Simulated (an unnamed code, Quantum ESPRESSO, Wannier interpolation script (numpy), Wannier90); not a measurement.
# MnAu: intrinsic Hall effects, part 3 of 3

How large a transverse current does the Berry curvature of MnAu drive, and how does it follow the filling?

Quantum ESPRESSO and Wannier90; PBE, plane waves, spinors with spin–orbit coupling; Wannier interpolation.

So far. Step 2 (The state with spin–orbit coupling): The run ends ferromagnetic, in the typed pattern.

## Step 9: Interpolation on dense meshes

Level of this step: Wannier interpolation of PBE plane-wave DFT on spinors with spin-orbit coupling, PseudoDojo norm-conserving fully relativistic potentials; rigid bands, intrinsic parts; majority spin along the axis (Wannier interpolation script (numpy)).

The Berry curvature peaks sharply where spin–orbit coupling splits states near the Fermi energy, so the sum is repeated on finer meshes, and a temperature smooths the occupation step.

A script takes Wannier90's subspace and gauge as they are, with no iterations of its own, and reads the exact spin matrices. Pairs of states closer than 0.02 eV are damped in the spin and orbital sums (the key broadening serves the optics alone). Meshes are rounded to multiples of the Wannier mesh, and the results are averaged over the point group, which imposes its zeros and equalities. The key l_leaves_out drops the listed p shells from the orbital operator. Vectors are given as (σ_yz, σ_zx, σ_xy). The axis is that of the majority spin, which the programs print as a positive magnetization (up less down electrons); the magnetic moment of electrons points against their spin, so papers that count along it give the other sign.

The input, berry.in:

```
seed = w
model = wannier90
reduce_mesh = true
fermi_energy = 17.53857
temperature = 300
threads = 2
electrons = 18
moments = -0.000 -0.000 4.061  0.000 -0.000 0.132
meshes = 20 20 20  44 44 44  64 64 64
outer_window = 8.03 56.47
frozen_window = 8.03 20.54
l_leaves_out = 2 5  # p shells of the metals
broadening = 0.05
plane = -0.5 -0.5 -0.0  1 0 0  0 1 0
plane_points = 61
node_window = 0.2
node_mesh = 14
```

Launch:

```bash
> python berry.py berry.in
```

The log of the run:

```text
Wannier interpolation of Berry-phase quantities

 bands 74, functions 36, k-points 64 (4 4 4), neighbours 6
 states in the outer window: 65 to 73; frozen: 20 to 25
 subspace: Omega_I = 25.1696 A^2 [...]; least singular value of the projections 2.03e-01; [...]; share on the trial orbitals 0.9901
 total spread 30.8587 A^2
   n      centre (A)                     spread (A^2)
   1    0.9522    1.6009    1.5997     0.9293
   2    0.9035    1.6045    1.6059     0.9709
   3    1.6000    1.6022    2.2557     0.9299
   4    1.6020    1.6049    0.9033     0.9709
   5    2.2557    1.6060    1.6072     0.9294
   6    2.3043    1.6035    1.6022     0.9709
[...]
sums are averaged over 16 operations of the point group (8 with time reversal)
 Fermi level of the model for 18 electrons at 300 K: 17.5243 eV (-14 meV from the typed one)
 model ready after 6 s

 anomalous Hall conductivity at the Fermi level (S/cm)
   mesh            T = 0: yz          zx          xy    |  T: yz          zx          xy       seconds   points summed
   20   20   20          0.0         0.0      -211.0  |         0.0         0.0      -200.7       9.5      8000
   44   44   44          0.0         0.0      -374.5  |         0.0         0.0      -227.6       9.6      8064
   64   64   64          0.0         0.0      -236.4  |         0.0         0.0      -246.5      30.2     25920
 mesh 20 20 20: spin Hall z:xy x:yz y:zx     116.7     385.6     -86.7; orbital     720.2     799.4     765.6; Nernst   0.000   0.000  -1.276
 mesh 44 44 44: spin Hall z:xy x:yz y:zx      81.0     249.8    -138.8; orbital     726.4     787.6     756.4; Nernst   0.000   0.000   0.406
 mesh 64 64 64: spin Hall z:xy x:yz y:zx     107.9     225.4    -116.9; orbital     717.9     796.3     761.0; Nernst   0.000   0.000  -0.570
 largest part removed by the averaging on the shifted mesh 20 20 20 (noise of model and mesh): ahc 41, shc 97, ohc 21

 at the Fermi level, T = 300 K: states below 18.000, density of states 1.028 /eV a cell
 anomalous Nernst conductivity yz zx xy (A/(m K)):     0.000     0.000    -0.570
 plasma energies xx yy zz (eV):    6.886    6.886    6.972
 spin moment of the model (muB):    0.000    0.000    4.188
 orbital moment about the atoms (muB):   0.0000   0.0000   0.0329
 spin Hall conductivity ((hbar/e) S/cm); rows current, columns field
   x         0.0        0.0        0.0
             0.0        0.0      225.4
             0.0      116.9        0.0
   y         0.0        0.0     -225.4
             0.0        0.0        0.0
          -116.9        0.0        0.0
   z         0.0      107.9        0.0
          -107.9        0.0        0.0
             0.0        0.0        0.0
 orbital (atom-centred) Hall conductivity ((hbar/e) S/cm); rows current, columns field
   x         0.0        0.0        0.0
             0.0        0.0      796.3
             0.0     -761.0        0.0
   y         0.0        0.0     -796.3
             0.0        0.0        0.0
           761.0        0.0        0.0
   z         0.0      717.9        0.0
          -717.9        0.0        0.0
             0.0        0.0        0.0
[...]
curvature map on 61 x 61 points: largest |Omega| x y z (A^2)        0.5        0.5       72.5

 touching points of neighbouring bands within 0.2 eV: 12 found (4 s; the search isn't exhaustive)
    k (fractional)              lower band  E-EF (eV)  Chern number
   0.3339   0.3348   0.3527       18      -0.037 line or unresolved
   0.3412  -0.3257   0.3544       18      -0.037       +1
  -0.3449   0.3211   0.3550       18      -0.038       +1
   0.3753  -0.3747   0.2645       18      -0.068 line or unresolved
  -0.3814   0.3813   0.2489       18      -0.086 line or unresolved
   0.4015   0.4071   0.0000       19      -0.031 line or unresolved
   0.4072   0.4013   0.0000       19      -0.030 line or unresolved
   0.3808   0.3748  -0.2580       18      -0.074 line or unresolved
   0.3497   0.3144  -0.3565       18      -0.040       -1
   0.3586   0.1671   0.5000       18       0.040 line or unresolved
   0.1996   0.3342  -0.5000       18       0.128 line or unresolved
  -0.3952  -0.4086   0.0000       19      -0.005 line or unresolved

 done after 64 s
```

Run time: 65 s. Hardware: 2 threads of Arm Neoverse V2, shared host; peak memory 0.36 GiB.

The model follows the run's bands within 1.5 eV of the Fermi energy to 26 meV r.m.s. and 171 meV at worst, inside the 50 and 400 meV that were set as limits.

On the meshes from coarse to fine the Hall conductivity along the spin axis at 300 K reads -201, -228 and -246 S/cm. The last step changes it by about 8 %, in the same direction as the step before and not much less, so it is still drifting.

On the meshes from coarse to fine the spin Hall component z:xy at 300 K reads 117, 81 and 108 (hbar/e) S/cm. The last step changes it by about 25 %, so the sum is not converged.

T = 300 K, mesh [64, 64, 64]. Anomalous Hall conductivity, xy against shift of the Fermi energy, zero at the neutral filling:

| shift of the Fermi energy (eV) | anomalous Hall conductivity, xy (S/cm) |
| --- | --- |
| -1.4 | 376 |
| -1.2 | 442 |
| -1.0 | 10.2 |
| -0.8 | -196 |
| -0.6 | -294 |
| -0.4 | -384 |
| -0.2 | -469 |
| 0.0 | -246 |
| 0.2 | -116 |
| 0.4 | -287 |
| 0.6 | -310 |
| 0.8 | -404 |
| 1.0 | 167 |
| 1.2 | 201 |
| 1.4 | 317 |

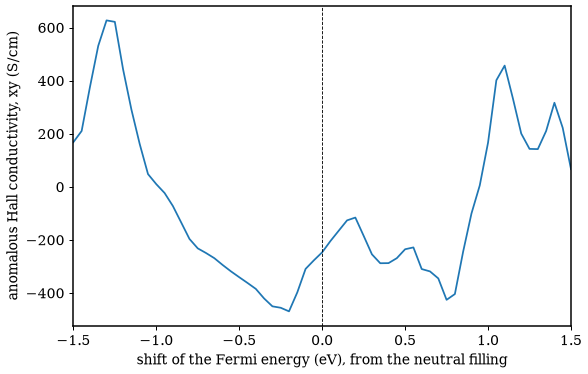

Anomalous Hall conductivity, xy against shift of the Fermi energy.

T = 300 K, mesh [64, 64, 64]. Spin Hall conductivity, z:xy against shift of the Fermi energy, zero at the neutral filling:

| shift of the Fermi energy (eV) | spin Hall conductivity, z:xy ((hbar/e) S/cm) |
| --- | --- |
| -1.4 | 482 |
| -1.2 | 404 |
| -1.0 | 426 |
| -0.8 | 382 |
| -0.6 | 279 |
| -0.4 | 178 |
| -0.2 | 126 |
| 0.0 | 108 |
| 0.2 | 162 |
| 0.4 | 276 |
| 0.6 | 193 |
| 0.8 | -50.7 |
| 1.0 | -1 |
| 1.2 | 41.3 |
| 1.4 | 13.9 |

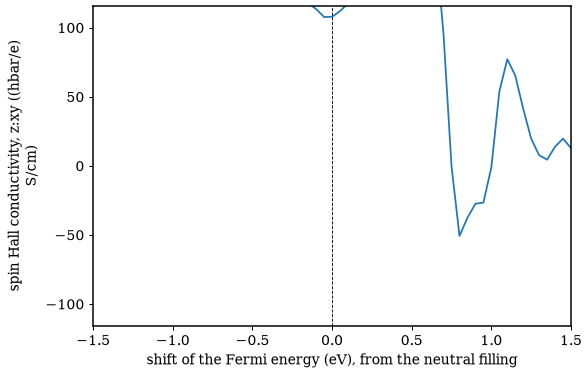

Spin Hall conductivity, z:xy against shift of the Fermi energy. Below 1 eV the curve runs off the scale.

The orbital current is built from atom-centred L of d and f shells and p of p-block atoms; its size, and at times its sign, hang on that choice and on the model.

T = 300 K, mesh [64, 64, 64]. Orbital Hall conductivity, z:xy against shift of the Fermi energy, zero at the neutral filling:

```
shift of the Fermi energy (eV)  orbital Hall conductivity, z:xy ((hbar/e) S/cm)
                          -1.4                                             -332
                          -1.2                                             -217
                          -1.0                                             22.5
                          -0.8                                              217
                          -0.6                                              303
                          -0.4                                              380
                          -0.2                                              517
                           0.0                                              718
                           0.2                                              833
                           0.4                                              913
                           0.6                                             1267
                           0.8                                             1757
                           1.0                                             1533
                           1.2                                             1284
                           1.4                                             1217
```

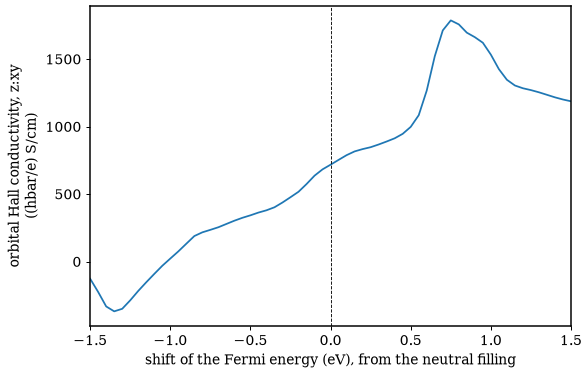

Orbital Hall conductivity, z:xy against shift of the Fermi energy.

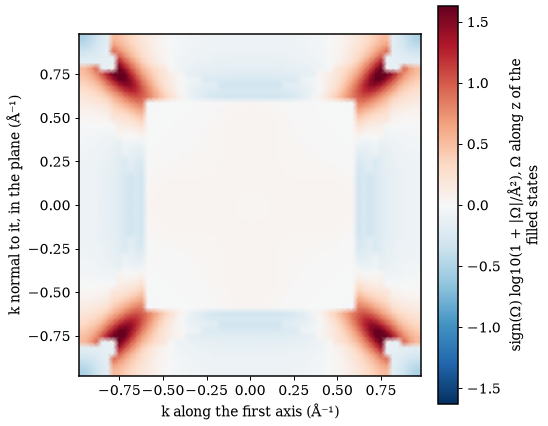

Sign(Ω) log10(1 + |Ω|/Å²), Ω along z of the filled states over k along [1.0, 0.0, 0.0] and k along [0.0, 1.0, 0.0].

Touching points found near the Fermi energy:

```csv
k1,k2,k3,lower band of the model,E - EF (eV),Chern number (0: line or unresolved)
0.3339,0.3348,0.3527,18,-0.037,0
0.3412,-0.3257,0.3544,18,-0.037,1
-0.3449,0.3211,0.355,18,-0.038,1
0.3753,-0.3747,0.2645,18,-0.068,0
-0.3814,0.3813,0.2489,18,-0.086,0
0.4015,0.4071,0,19,-0.031,0
0.4072,0.4013,0,19,-0.03,0
0.3808,0.3748,-0.258,18,-0.074,0
0.3497,0.3144,-0.3565,18,-0.04,-1
0.3586,0.1671,0.5,18,0.04,0
0.1996,0.3342,-0.5,18,0.128,0
-0.3952,-0.4086,0,19,-0.005,0
```

Lorentzian half width 0.05 eV; sound only where both levels lie in the frozen window. Interband conductivity against photon energy:

```
photon energy (eV)  Re xx = Re yy (S/cm)  Re zz (S/cm)  Re xy (S/cm)  Im xy (S/cm)
              0.00                  2098          2338          -242             0
              1.00                  1290          1160            91           -96
              2.00                  1773          1743           -74           -75
              3.00                  2984          3016           101           -68
              4.00                  3713          3647           102          -164
              5.00                  6021          6148          -272           460
              6.00                  4480          4525          -474            52
```

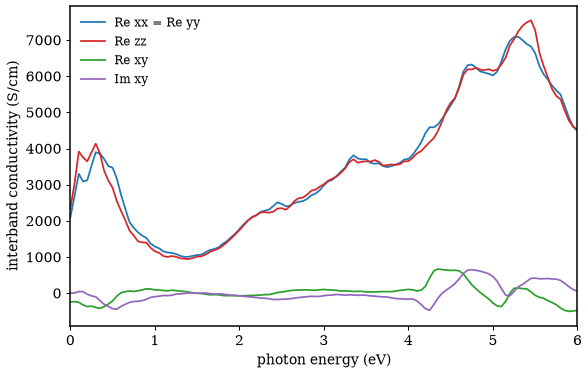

Interband conductivity, plotted against photon energy.

## Step 10: Spin Hall conductivity by postw90

postw90 gives one component by its own formula, as a check of size and sign.

The input, w.win:

```
(the same file with)
berry = true
berry_task = shc
shc_method = qiao
berry_kmesh = 12 12 12
shc_alpha = 1
shc_beta = 2
shc_gamma = 3
kubo_adpt_smr = false
kubo_smr_fixed_en_width = 0.05
fermi_energy_min = 16.5386
fermi_energy_max = 18.5386
fermi_energy_step = 0.1
```

Launch:

```bash
> OMP_NUM_THREADS=1 mpirun -n 2 postw90.x w > shc.out
```

The log of the run:

```text
[excerpt: banners, tables of k-points and intermediate centres left out]
                                    SYSTEM
                                    ------
                              Lattice Vectors (Ang)
                    a_1     3.207758   0.000000   0.000000
                    a_2     0.000000   3.207758   0.000000
                    a_3     0.000000   0.000000   3.207758
                   Unit Cell Volume:      33.00691  (Ang^3)
                        Reciprocal-Space Vectors (Ang^-1)
                    b_1     1.958747   0.000000   0.000000
                    b_2     0.000000   1.958747   0.000000
                    b_3     0.000000   0.000000   1.958747
 *----------------------------------------------------------------------------*
 |   Site       Fractional Coordinate          Cartesian Coordinate (Ang)     |
 +----------------------------------------------------------------------------+
 | mn   1   0.50000   0.50000   0.50000   |    1.60388   1.60388   1.60388    |
 | au   1   0.00000   0.00000   0.00000   |    0.00000   0.00000   0.00000    |
 *----------------------------------------------------------------------------*
 *-------------------------------- POSTW90 -----------------------------------*
 |  Number of Wannier Functions               :                36             |
 |  Number of electrons per state             :                 1             |
 |  Scissor shift applied to conduction bands :             0.000             |
 |  Number of valence bands                   :       not defined             |
 |  Fermi energy     :      21 steps from   16.539 to   18.539 eV             |
 |  Output verbosity (1=low, 5=high)          :                 1             |
 |  Timing Level (1=low, 5=high)              :                 1             |
[... cut ...]
 +----------------------------------------------------------------------------+
 | Completeness relation is fully satisfied [Eq. (B1), PRB 56, 12847 (1997)]  |
 +----------------------------------------------------------------------------+
 |                  b_k Vectors (Ang^-1) and Weights (Ang^2)                  |
 |                  ----------------------------------------                  |
 |            No.         b_k(x)      b_k(y)      b_k(z)        w_b           |
 |            ---        --------------------------------     --------        |
 +----------------------------------------------------------------------------+
 |                           b_k Directions (Ang^-1)                          |
 |                           -----------------------                          |
 |            No.           x           y           z                         |
 |            ---        --------------------------------                     |
 +----------------------------------------------------------------------------+
 Reading restart information from file w.chk :
 written on   at 19:34:29 ... done
 Reading overlaps from w.mmn in get_AA_R
 Reading spin matrices from w.spn in get_SS_R : Created
 Reading spin matrices from w.spn in get_SHC_R : Created
 Reading overlaps from w.mmn in get_SHC_R
 Properties calculated in module  b e r r y
   * Spin Hall Conductivity
     Qiao's SHC (Phys.Rev.B 98.214402)
     Fermi energy scan
 Calculation started
 Interpolation grid: 12 12 12
 Using fixed smearing
       fixed smearing width    0.050 eV
 Output data files related to Spin Hall conductivity:
   * w-shc-fermiscan.dat
 All done: postw90 exiting
```

T = 0 K, mesh [12, 12, 12]. Spin Hall conductivity, z:xy against shift of the Fermi energy, zero at the Fermi energy typed for the model:

```
shift of the Fermi energy (eV)  spin Hall conductivity, z:xy ((hbar/e) S/cm)
                        -1.000                                           531
                        -0.900                                           364
                        -0.800                                           287
                        -0.700                                           180
                        -0.600                                           294
                        -0.500                                           132
                        -0.400                                           168
                        -0.300                                           255
                        -0.200                                         -17.2
                        -0.100                                          45.7
                         0.000                                          55.6
                         0.100                                           381
                         0.200                                           244
                         0.300                                           192
                         0.400                                           304
                         0.500                                           181
                         0.600                                          59.2
                         0.700                                           118
                         0.800                                          -100
                         0.900                                         -26.3
                         1.000                                         -81.1
```

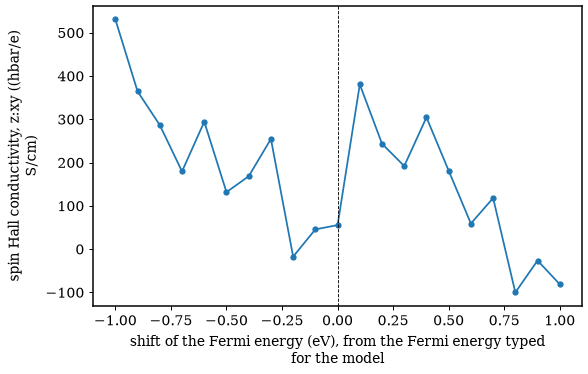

Spin Hall conductivity, z:xy, plotted against shift of the Fermi energy.

The scan is centred on the Fermi energy typed for the model. At zero temperature and on this coarse mesh it is a rough check: at zero shift it gives 55.6, and the dense sum at 300 K gave 108 for this component. The two also damp close pairs of states differently (0.05 and 0.02 eV), which matters where spin–orbit splittings are that small.

## Step 11: Size in conductance quanta

The volume an atom is 16.50 Å³, and its cube root, d = 2.55 Å, serves as a length scale. One conductance quantum over that length gives (e²/h)/d = 3.874×10⁻⁵ S / 2.55×10⁻⁸ cm = 1519 S/cm. The computed -246 S/cm is -0.16 of that. For a sample with a resistivity of 50 μΩ cm (σ = 2×10⁴ S/cm, a value assumed for the example) the Hall angle would be -246/20000 = -1.2 %.

## Step 12: Results

```yaml
state: ferromagnetic
anomalous_hall_conductivity_at_300_k_yz_zx_xy: 0, 0, -246 S/cm
anomalous_nernst_conductivity_at_300_k: 0, 0, -0.57 A/(m K), in doubt
spin_hall_conductivity_z_xy_spin_current_field_at_300_k: 108 (hbar/e) S/cm
wannier_functions: 36, miss along the path 26 meV r.m.s. near the Fermi energy
```

At 300 K the intrinsic Hall conductivity along the spin axis is -246 S/cm. The spin Hall conductivity z:xy is 108 (hbar/e) S/cm (in doubt, see below). Within ±1.0 eV this spin Hall component is largest in size, about 429, with the Fermi energy shifted by -0.95 eV, and it changes sign in that range; away from zero shift the mesh wasn't checked. In doubt: the Nernst value (not converged in the mesh) and the spin Hall value (not converged in the mesh; on the coarsest mesh the averaging over the point group removed a part that isn't small against it). A shift of the Fermi energy by ±0.1 eV moves the largest component between -309 and -165 S/cm, so doping, disorder or another functional can change it much. The curvature on the map reaches about 72 Å². The search found 3 touching points with a Chern number within 0.2 eV of the Fermi energy; their charges sum to +1, so the list is not whole. In the results only the spin Hall component with the spin along the moments is given; where spin–orbit splittings are small, it also hangs on the damping of close pairs (0.02 eV here). Only the intrinsic part is computed; wherever there are carriers, scattering adds side-jump and skew parts of either sign. The typed magnetic state was kept; it was not shown to be the lowest, and a real sample may order otherwise. The cell comes from a database of computed structures and need not be a phase that has been made.

[Logs and program files are shortened in this print: banners, set-up blocks, solver, clock and traceback lines can be left out without a mark of their own.]

[Logs are printed without paths, hosts, clocks, repeated set-up lines and the standing remarks that a program may print on its own settings, such as how far it seeks lower states.]

[Hosts, paths, dates, database ids (printed as entryN), source tags and the programs' standing remarks are cut or masked in the printed files.]

[Where a cell is said to come from a database of computed structures, the database is the Materials Project.]

[Lattice constants of own cells that a recipe calls measured were typed without a cited source.]

[This study's Quantum ESPRESSO runs used version 7.5.]
